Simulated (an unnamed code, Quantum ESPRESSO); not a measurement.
# TlBr (Pm-3m): from the cell to the phonon bands, part 2 of 4

How does TlBr (Pm-3m) vibrate, and is this structure a minimum?

Quantum ESPRESSO 7.5; DFT LDA, scalar-relativistic, plane waves, PseudoDojo norm-conserving pseudopotentials.

So far. Step 2 (A first look): A gap of 1.7 eV opens on this mesh, so the crystal is taken as an insulator; the start stands at -2.7 GPa. Step 4 (Self-consistent run for the response): The cell stands at -0.079 GPa, close enough for phonons. The relaxed cell has a = 3.837 Å (conventional setting).

### Step 5. Phonons on a q mesh

Linear response treats each wavevector in the unit cell, with no supercell; the 2×2×2 mesh fixes the range of the force constants to be had.

The input, ph.in:

```
phonons
&INPUTPH
  prefix = 'x'
  outdir = './tmp'
  fildyn = 'x.dyn'
  tr2_ph = 1.0d-18
  epsil  = .true.
  ldisp  = .true.
  nq1    = 2
  nq2    = 2
  nq3    = 2
/
```

Run with:

```sh
$ OMP_NUM_THREADS=1 mpirun -n 2 ph.x -nk 2 -in ph.in > ph.out
```

Numbers of over 12 decimals in the logs are rounded to 6 here.

Log:

```text
[banners, grids, parts of the stress and lines that vanish by symmetry left out]
[banner, memory and clock lines left out]
Program PHONON v.7.5

     ./tmp/x.save/

     IMPORTANT: XC functional enforced from input :
     Exchange-correlation= PW
                           (   1   4   0   0   0   0   0)
     Any further DFT definition will be discarded
     Please, verify this is what you really want

     G-vector sticks info

     Reading collected, re-writing distributed wavefunctions in ./tmp/

     Dynamical matrices for ( 2, 2, 2)  uniform grid of q-points
     (   4 q-points):
       N         xq(1)         xq(2)         xq(3)
       1   0.000000000   0.000000000   0.000000000
       2   0.000000000   0.000000000  -0.500000000
       3   0.000000000  -0.500000000  -0.500000000
       4  -0.500000000  -0.500000000  -0.500000000

     Number and degeneracy of irreps per q-point
       N         xq(1)         xq(2)         xq(3)   N irreps
       1   0.000000000   0.000000000   0.000000000       2
        3   3
       2   0.000000000   0.000000000  -0.500000000       4
[...]
3   0.000000000  -0.500000000  -0.500000000       4
[...]
4  -0.500000000  -0.500000000  -0.500000000       2
        3   3

     Calculation of q =    0.0000000   0.0000000   0.0000000

     phonons

     bravais-lattice index     =            1
     lattice parameter (alat)  =       7.2515  a.u.
     unit-cell volume          =     381.3098 (a.u.)^3
     number of atoms/cell      =            2
     number of atomic types    =            2
     kinetic-energy cut-off    =      54.0000  Ry
     charge density cut-off    =     216.0000  Ry
     convergence threshold     =      1.0E-18
     beta                      =       0.7000
     number of iterations used =            4
     Exchange-correlation= PW
                           (   1   4   0   0   0   0   0)

     celldm(1)=    7.25147  celldm(2)=    0.00000  celldm(3)=    0.00000
     celldm(4)=    0.00000  celldm(5)=    0.00000  celldm(6)=    0.00000

     crystal axes: (cart. coord. in units of alat)
               a(1) = (  1.0000  0.0000  0.0000 )
               a(2) = (  0.0000  1.0000  0.0000 )
               a(3) = (  0.0000  0.0000  1.0000 )

     reciprocal axes: (cart. coord. in units 2 pi/alat)
               b(1) = (  1.0000  0.0000  0.0000 )
               b(2) = (  0.0000  1.0000  0.0000 )
               b(3) = (  0.0000  0.0000  1.0000 )

     Atoms inside the unit cell:

     Cartesian axes

     site n.  atom      mass           positions (alat units)
        1  Tl    204.3800   tau(    1) = (    0.00000    0.00000    0.00000  )
        2  Br     79.9040   tau(    2) = (    0.50000    0.50000    0.50000  )

     Computing dynamical matrix for
                    q = (   0.0000000   0.0000000   0.0000000 )

     49 Sym.Ops. (with q -> -q+G )

     G cutoff =  287.7041  (  20341 G-vectors)     FFT grid: ( 36, 36, 36)
     number of k points=    20

     PseudoPot. # 1 for Tl read from file:
     ./pseudo/Tl.upf
     Pseudo is Norm-conserving + core correction, Zval = 13.0

     PseudoPot. # 2 for Br read from file:
     ./pseudo/Br.upf
     Pseudo is Norm-conserving + core correction, Zval =  7.0

     Mode symmetry, O_h (m-3m)  point group:

     Electric field:
     Dielectric constant
     Born effective charges in two ways

     Atomic displacements:
     There are    2 irreducible representations

     Representation     1      3 modes -  To be done

     Representation     2      3 modes -  To be done

     Alpha used in Ewald sum =   2.1000

     Electric Fields Calculation

      thresh= 1.000E-02 alpha_mix =  0.700 |ddv_scf|^2 =  5.929E-07

      [... iterations left out ...]
      thresh= 8.902E-10 alpha_mix =  0.700 |ddv_scf|^2 =  8.630E-20

     End of electric fields calculation

          Dielectric constant in cartesian axis

          (       7.782371781       0.000000000       0.000000000 )
          (       0.000000000       7.782371781       0.000000000 )
          (       0.000000000       0.000000000       7.782371781 )

          Effective charges (d Force / dE) in cartesian axis without acoustic sum rule applied (asr)

           atom    1  Tl    Mean Z*:        2.18793
      Ex  (        2.18793        0.00000        0.00000 )
      Ey  (        0.00000        2.18793        0.00000 )
      Ez  (        0.00000        0.00000        2.18793 )
           atom    2  Br    Mean Z*:       -2.23267
      Ex  (       -2.23267        0.00000        0.00000 )
      Ey  (        0.00000       -2.23267        0.00000 )
      Ez  (        0.00000        0.00000       -2.23267 )

          Effective charges Sum: Mean:       -0.04474
             -0.04474        0.00000        0.00000
              0.00000       -0.04474        0.00000
              0.00000        0.00000       -0.04474

          Effective charges (d Force / dE) in cartesian axis with asr applied:
           atom    1  Tl    Mean Z*:        2.21030
      E*x (        2.21030        0.00000        0.00000 )
      E*y (        0.00000        2.21030        0.00000 )
      E*z (        0.00000        0.00000        2.21030 )
           atom    2  Br    Mean Z*:       -2.21030
      E*x (       -2.21030        0.00000        0.00000 )
      E*y (        0.00000       -2.21030        0.00000 )
      E*z (        0.00000        0.00000       -2.21030 )

     Representation #   1 modes #   1   2   3

     Self-consistent Calculation

      thresh= 1.000E-02 alpha_mix =  0.700 |ddv_scf|^2 =  3.312E-07

      [... iterations left out ...]
      thresh= 9.166E-10 alpha_mix =  0.700 |ddv_scf|^2 =  1.804E-19

     End of self-consistent calculation

     Convergence has been achieved

     Representation #   2 modes #   4   5   6

     Self-consistent Calculation

[...]
[... iterations left out ...]
[...]
End of self-consistent calculation

     Convergence has been achieved

     Number of q in the star =    1
     List of q in the star:
[...]
Dielectric constant in cartesian axis

          (       7.782371781       0.000000000       0.000000000 )
          (       0.000000000       7.782371781       0.000000000 )
          (       0.000000000       0.000000000       7.782371781 )

          Effective charges (d Force / dE) in cartesian axis without acoustic sum rule applied (asr)

           atom    1  Tl    Mean Z*:        2.18793
      Ex  (        2.18793        0.00000        0.00000 )
      Ey  (        0.00000        2.18793        0.00000 )
      Ez  (        0.00000        0.00000        2.18793 )
           atom    2  Br    Mean Z*:       -2.23267
      Ex  (       -2.23267        0.00000        0.00000 )
      Ey  (        0.00000       -2.23267        0.00000 )
      Ez  (        0.00000        0.00000       -2.23267 )

          Effective charges Sum: Mean:       -0.04474
             -0.04474        0.00000        0.00000
              0.00000       -0.04474        0.00000
              0.00000        0.00000       -0.04474

          Effective charges (d Force / dE) in cartesian axis with asr applied:
           atom    1  Tl    Mean Z*:        2.21030
      E*x (        2.21030        0.00000        0.00000 )
      E*y (        0.00000        2.21030        0.00000 )
      E*z (        0.00000        0.00000        2.21030 )
           atom    2  Br    Mean Z*:       -2.21030
      E*x (       -2.21030        0.00000        0.00000 )
      E*y (        0.00000       -2.21030        0.00000 )
      E*z (        0.00000        0.00000       -2.21030 )

          Effective charges (d P / du) in cartesian axis

           atom      1Tl
      Px  (        2.18793        0.00000        0.00000 )
      Py  (        0.00000        2.18793        0.00000 )
      Pz  (        0.00000        0.00000        2.18793 )
           atom      2Br
      Px  (       -2.23267        0.00000        0.00000 )
      Py  (        0.00000       -2.23267        0.00000 )
      Pz  (        0.00000        0.00000       -2.23267 )

     Diagonalizing the dynamical matrix

     q = (    0.000000000   0.000000000   0.000000000 )

 **************************************************************************
     freq (    1) =      -0.042968 [THz] =      -1.433253 [cm-1]
     freq (    2) =      -0.042968 [THz] =      -1.433253 [cm-1]
     freq (    3) =      -0.042968 [THz] =      -1.433253 [cm-1]
     freq (    4) =       1.420595 [THz] =      47.385954 [cm-1]
     freq (    5) =       1.420595 [THz] =      47.385954 [cm-1]
     freq (    6) =       1.420595 [THz] =      47.385954 [cm-1]
 **************************************************************************

     Mode symmetry, O_h (m-3m)  point group:

     freq (   1-   3) =         -1.4  [cm-1]   --> T_1u G_15  G_4- I
     freq (   4-   6) =         47.4  [cm-1]   --> T_1u G_15  G_4- I

     Calculation of q =    0.0000000   0.0000000  -0.5000000
     [... set-up and bands at k+q left out ...]

     Mode symmetry, D_4h(4/mmm) point group:

     Atomic displacements:
     There are    4 irreducible representations

     Representation     1      1 modes -  To be done

     Representation     2      2 modes -  To be done

[...]
Message from routine init_vloc:
     Interpolation table for Vloc re-allocated

     Alpha used in Ewald sum =   2.1000

     Representation #   1 mode #   1

     Self-consistent Calculation

[...]
[... iterations left out ...]
[...]
End of self-consistent calculation

     Convergence has been achieved

     Representation #   2 modes #   2   3

     Self-consistent Calculation

[...]
End of self-consistent calculation

     Convergence has been achieved

     Representation #   3 mode #   4

[...]
Convergence has been achieved

     Representation #   4 modes #   5   6

[...]
Convergence has been achieved

     Number of q in the star =    3
     List of q in the star:
[...]
Diagonalizing the dynamical matrix

     q = (    0.000000000   0.000000000  -0.500000000 )

 **************************************************************************
     freq (    1) =       0.732220 [THz] =      24.424238 [cm-1]
     freq (    2) =       0.732220 [THz] =      24.424238 [cm-1]
     freq (    3) =       1.979085 [THz] =      66.015166 [cm-1]
     freq (    4) =       1.979085 [THz] =      66.015166 [cm-1]
     freq (    5) =       2.064900 [THz] =      68.877667 [cm-1]
     freq (    6) =       3.436858 [THz] =     114.641245 [cm-1]
 **************************************************************************

     Mode symmetry, D_4h(4/mmm) point group:

     freq (   1-   2) =         24.4  [cm-1]   --> E_u  X_5' M_5'
     freq (   3-   4) =         66.0  [cm-1]   --> E_g  X_5  M_5
     freq (   5-   5) =         68.9  [cm-1]   --> A_2u X_4' M_4'
     freq (   6-   6) =        114.6  [cm-1]   --> A_1g X_1  M_1

     Calculation of q =    0.0000000  -0.5000000  -0.5000000
     [... set-up and bands at k+q left out ...]

     Mode symmetry, D_4h(4/mmm) point group:

     Atomic displacements:
     There are    4 irreducible representations

[...]
Alpha used in Ewald sum =   2.1000

     Representation #   1 mode #   1

[...]
Convergence has been achieved

     Representation #   2 mode #   2

[...]
Convergence has been achieved

     Representation #   3 modes #   3   4

[...]
Convergence has been achieved

     Representation #   4 modes #   5   6

[...]
Convergence has been achieved

     Number of q in the star =    3
     List of q in the star:
[...]
3  -0.500000000   0.000000000  -0.500000000

     Diagonalizing the dynamical matrix

     q = (    0.000000000  -0.500000000  -0.500000000 )

 **************************************************************************
     freq (    1) =       0.589687 [THz] =      19.669856 [cm-1]
     freq (    2) =       1.076071 [THz] =      35.893856 [cm-1]
     freq (    3) =       1.076071 [THz] =      35.893856 [cm-1]
     freq (    4) =       1.532666 [THz] =      51.124241 [cm-1]
     freq (    5) =       2.244396 [THz] =      74.864990 [cm-1]
     freq (    6) =       2.244396 [THz] =      74.864990 [cm-1]
 **************************************************************************

     Mode symmetry, D_4h(4/mmm) point group:

     freq (   1-   1) =         19.7  [cm-1]   --> A_2u X_4' M_4'
     freq (   2-   3) =         35.9  [cm-1]   --> E_u  X_5' M_5'
     freq (   4-   4) =         51.1  [cm-1]   --> B_1u X_2' M_2'
     freq (   5-   6) =         74.9  [cm-1]   --> E_u  X_5' M_5'

     Calculation of q =   -0.5000000  -0.5000000  -0.5000000
     [... set-up and bands at k+q left out ...]

     Mode symmetry, O_h (m-3m)  point group:

     Atomic displacements:
     There are    2 irreducible representations

     Representation     1      3 modes -  To be done

     Representation     2      3 modes -  To be done

     Alpha used in Ewald sum =   2.1000

     Representation #   1 modes #   1   2   3

     Self-consistent Calculation

[...]
[... iterations left out ...]
[...]
End of self-consistent calculation

     Convergence has been achieved

     Representation #   2 modes #   4   5   6

     Self-consistent Calculation

      thresh= 1.000E-02 alpha_mix =  0.700 |ddv_scf|^2 =  8.820E-06

      [... iterations left out ...]
      thresh= 2.959E-10 alpha_mix =  0.700 |ddv_scf|^2 =  5.256E-20

     End of self-consistent calculation

     Convergence has been achieved

     Number of q in the star =    1
     List of q in the star:
          1  -0.500000000  -0.500000000  -0.500000000

     Diagonalizing the dynamical matrix

     q = (   -0.500000000  -0.500000000  -0.500000000 )

 **************************************************************************
     freq (    1) =       1.341486 [THz] =      44.747150 [cm-1]
     freq (    2) =       1.341486 [THz] =      44.747150 [cm-1]
     freq (    3) =       1.341486 [THz] =      44.747150 [cm-1]
     freq (    4) =       2.979900 [THz] =      99.398777 [cm-1]
     freq (    5) =       2.979900 [THz] =      99.398777 [cm-1]
     freq (    6) =       2.979900 [THz] =      99.398777 [cm-1]
 **************************************************************************

     Mode symmetry, O_h (m-3m)  point group:

     freq (   1-   3) =         44.7  [cm-1]   --> T_1u G_15  G_4-
     freq (   4-   6) =         99.4  [cm-1]   --> T_2g G_25' G_5+
```

Read from the output:

```
miss of the charge sum rule                                        : 0.04474 e
largest acoustic frequency at the zone centre before the sum rule  : -1.43 cm⁻¹
highest optical zone-centre mode (no LO-TO term)                   : 47.39 cm⁻¹
lowest optical zone-centre mode                                    : 47.39 cm⁻¹
mean high-frequency dielectric constant                            : 7.782
largest Born charge in size (third of the trace)                   : 2.233 e
lowest mode on the q mesh (acoustic ones at the zone centre apart) : 19.67 cm⁻¹
```

Frequencies (cm⁻¹) at each irreducible wavevector; negative means imaginary. Frequencies by wavevector:

```csv
q (fractions),star,mode 1,mode 2,mode 3,mode 4,mode 5,mode 6
0 0 0,1,-1.43,-1.43,-1.43,47.39,47.39,47.39
0 0 -0.5,3,24.42,24.42,66.02,66.02,68.88,114.6
0 -0.5 -0.5,3,19.67,35.89,35.89,51.12,74.86,74.86
-0.5 -0.5 -0.5,1,44.75,44.75,44.75,99.4,99.4,99.4
```

Born charge (rows field, columns displacement), before the sum rule (e), principal values of the symmetric part by kind of site:

| atom | atoms with these values | low | middle | high | mean |
| --- | --- | --- | --- | --- | --- |
| Tl1 | 1 | 2.19 | 2.19 | 2.19 | 2.19 |
| Br2 | 1 | -2.23 | -2.23 | -2.23 | -2.23 |

In full for Br2:

```
-2.23  0.00  0.00
 0.00 -2.23  0.00
 0.00  0.00 -2.23
```

High-frequency dielectric tensor:

```
7.78 0.00 0.00
0.00 7.78 0.00
0.00 0.00 7.78
```

The acoustic modes at Γ come out as far as 1.4 cm⁻¹ from zero, where they should vanish, a small numerical error; the Born charges miss their sum rule by 0.045 e, which is fair.

### Step 6. Force constants in real space

The dynamical matrices of the mesh are Fourier-transformed to force constants in real space, after the long-range dipole part is taken out.

The input, q2r.in:

```
&INPUT
  fildyn = 'x.dyn'
  zasr   = 'simple'
  flfrc  = 'x.fc'
/
```

Run with:

```sh
$ q2r.x < q2r.in > q2r.out
```

Log:

```text
[banners, grids, parts of the stress and lines that vanish by symmetry left out]
[banner, memory and clock lines left out]
Program Q2R v.7.5

  reading grid info from file x.dyn0

  reading force constants from file x.dyn1
 macroscopic fields = T
   7.78237   0.00000   0.00000
   0.00000   7.78237   0.00000
[...]
na=            1
[...]
na=            2
[...]
0.00000  -2.23267   0.00000
   0.00000   0.00000  -2.23267
  alpha Ewald:    1.331963
  nqs=            1
 q=   0.00000000  0.00000000  0.00000000
  reading force constants from file x.dyn2
  alpha Ewald:    1.331963
  nqs=            3
 q=   0.00000000  0.00000000 -0.50000000
[...]
reading force constants from file x.dyn3
  alpha Ewald:    1.331963
  nqs=            3
[...]
q=  -0.50000000  0.00000000 -0.50000000
  reading force constants from file x.dyn4
  alpha Ewald:    1.331963
  nqs=            1
 q=  -0.50000000 -0.50000000 -0.50000000

      q-space grid ok, #points =    8

      fft-check success (sum of imaginary terms < 10^-12)
```

### Step 7. Interpolated phonon bands

From the force constants any wavevector is cheap; points of the mesh come back as solved, but for the sum rule and, in polar crystals, the LO-TO term at Γ; the rest is interpolation.

The input, matdyn.in:

```
&INPUT
  asr              = 'simple'
  flfrc            = 'x.fc'
  flfrq            = 'x.freq'
  flvec            = 'x.modes'
  q_in_band_form   = .true.
  q_in_cryst_coord = .true.
/
8
  0.0000000   0.0000000   0.0000000  12  ! GAMMA
  0.0000000   0.5000000   0.0000000  12  ! X
  0.5000000   0.5000000   0.0000000  12  ! M
  0.0000000   0.0000000   0.0000000  12  ! GAMMA
  0.5000000   0.5000000   0.5000000  12  ! R
  0.0000000   0.5000000   0.0000000   1  ! X
  0.5000000   0.5000000   0.5000000  12  ! R
  0.5000000   0.5000000   0.0000000   1  ! M
```

Run with:

```sh
$ matdyn.x -in matdyn.in > matdyn.out
```

Log:

```text
[banner, memory and clock lines left out]
Program MATDYN v.7.5

 mass for atomic type   1 not given; uses mass from file x.fc
 mass for atomic type   2 not given; uses mass from file x.fc
```

This step gave:

| Property | Result |
| --- | --- |
| lowest frequency on the path | 0 cm⁻¹ |

Matdyn.x, sum rule simple. The phonon branches at the labelled points (cm⁻¹):

```csv
point,branch 1,branch 2,branch 3,branch 4,branch 5,branch 6
Γ,0,0,0,47,47,108
X,24,24,66,66,69,115
M,20,36,36,51,75,75
Γ,0,0,0,47,47,108
R,45,45,45,99,99,99
X,24,24,66,66,69,115
jump to R,45,45,45,99,99,99
M,20,36,36,51,75,75
```

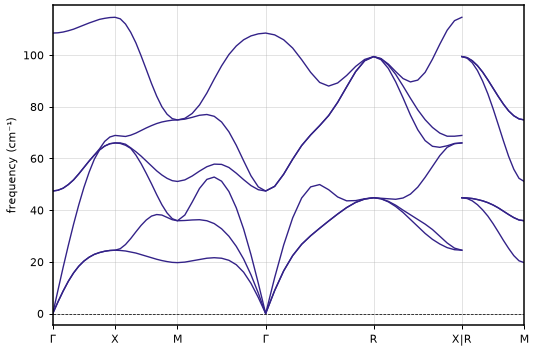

Phonon branches along the path.

All branches are real along the path.

### Step 8. Density of states

Sums over the zone need many more wavevectors than were solved, so the interpolation is sampled on a dense mesh.

The input, matdyn.in:

```
&INPUT
  asr    = 'simple'
  flfrc  = 'x.fc'
  dos    = .true.
  fldos  = 'x.dos'
  nk1    = 12
  nk2    = 12
  nk3    = 12
  deltaE = 1.0
/
```

Run with:

```sh
$ matdyn.x -in matdyn.in > matdyn.out
```

Log:

```text
[banner, memory and clock lines left out]
Program MATDYN v.7.5

 mass for atomic type   1 not given; uses mass from file x.fc
 mass for atomic type   2 not given; uses mass from file x.fc
```

Numbers from this step:

| Item | Value |
| --- | --- |
| share of modes beyond 3i cm⁻¹ on the dense interpolated mesh | 0 |
| zero-point energy per atom | 10.61 meV |
| heat capacity at 300 K | 24.76 J/(mol atoms K) |
| vibrational entropy at 300 K | 59.94 J/(mol atoms K) |

The phonon density of states has structure finer than the step of the table below, so its rows give means over 10 cm⁻¹, whole bins alone (the curve runs from 0 to 115 cm⁻¹). Peaks (cm⁻¹: height): total 24.0: 0.149, 37.0: 0.136, 44.0: 0.108, 63.0: 0.104, 75.0: 0.0913, 89.0: 0.0823; Br 63.0: 0.0934, 75.0: 0.0812, 89.0: 0.0806; Tl 24.0: 0.145, 37.0: 0.125, 44.0: 0.104, 50.0: 0.0679.

Tetrahedra. The phonon density of states by wavenumber; means over each step; values in 1/cm⁻¹/cell:

```
wavenumber (cm⁻¹)    total       Br       Tl
               10  0.00209   4.5e-4  0.00165
               20   0.0563  0.00264   0.0537
               30   0.0847  0.00358   0.0811
               40   0.0840  0.00539   0.0787
               50   0.0620   0.0102   0.0518
               60   0.0895   0.0714   0.0181
               70   0.0674   0.0599  0.00746
               80   0.0549   0.0505  0.00442
               90   0.0565   0.0551  0.00136
              100   0.0281   0.0264  0.00174
              110   0.0156   0.0139  0.00163
```

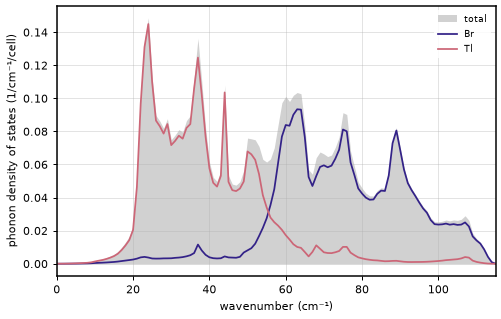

Phonon density of states against wavenumber.

Harmonic thermodynamic functions per atom, summed over the density of states scaled to three modes an atom; melting is ignored. Thermodynamic functions:

```csv
T (K),F_vib (meV/atom),S (J/mol-atom/K),C_V (J/mol-atom/K)
0,10.61,0,0
50,6.72,18.11,19.67
100,-6.93,33.25,23.39
200,-50.97,49.94,24.54
300,-108.2,59.94,24.76
400,-174.2,67.08,24.84
500,-246.8,72.63,24.88
600,-324.5,77.17,24.9
700,-406.5,81,24.91
800,-492.2,84.33,24.92
900,-581.1,87.27,24.92
1000,-673,89.89,24.93
```

At 300 K the heat capacity has reached 99 % of the Dulong-Petit value.

(Part 2 of 4 ends here.)

[Host names and launcher messages were left out of these logs when they were recorded.]

[Logs are printed without paths, hosts, clocks, repeated set-up lines and the standing remarks that a program may print on its own settings, such as how far it seeks lower states.]

[Hosts, paths, dates, database ids (printed as entryN), source tags and the programs' standing remarks are cut or masked in the printed files.]
